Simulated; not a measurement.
# Electron bands of WS₂

Tungstenite (WS₂) (space group R3m, No. 160), with a = 3.131 Å and c = 17.901 Å. The bands below were computed with PBEsol (a plane-wave cutoff of 420 eV and 12 × 12 × 12 k-points). Dots are the computed points. Zero is the top of the valence band.

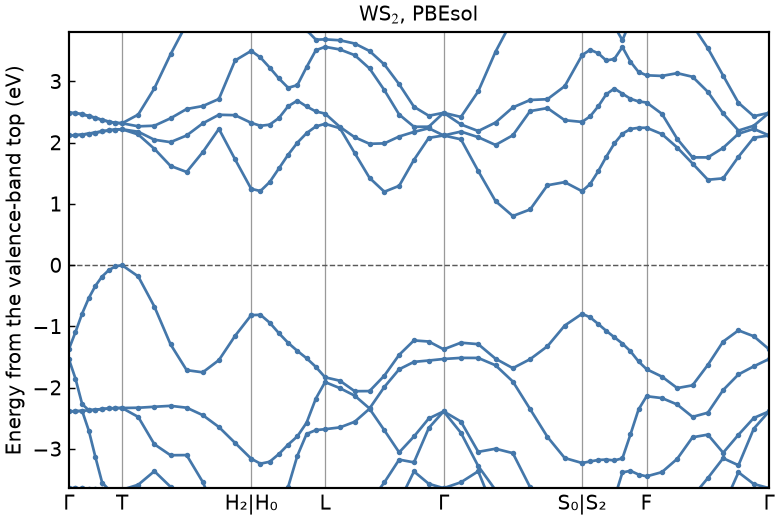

Along this path the valence-band top lies at T and the conduction-band bottom between Γ and S₀ (about 50 % of the way from Γ). The gap between them is 0.80 eV and indirect; the smallest vertical gap is 2.00 eV, at S₀. Spin–orbit coupling is left out; with W in the crystal it would split and shift some of these bands, gaps included.

| point | highest filled (eV) | lowest empty (eV) | difference (eV) |
| --- | --- | --- | --- |
| Γ | −1.37 | 2.12 | 3.49 |
| T | 0.00 | 2.22 | 2.22 |
| H₂ | −0.82 | 1.25 | 2.06 |
| H₀ | −0.82 | 1.25 | 2.06 |
| L | −1.83 | 2.31 | 4.14 |
| S₀ | −0.79 | 1.21 | 2.00 |
| S₂ | −0.79 | 1.21 | 2.00 |
| F | −1.70 | 2.24 | 3.94 |

Run time: 16 s on 4 threads of Arm Neoverse V1, shared host (SCF, dense-mesh levels and bands, from a saved state, PBEsol+D4, WS2, 3 atoms, k-mesh 12×12×12, cutoff 420 eV, dense mesh 18×18×18). The earlier runs whose files it reads are not counted.
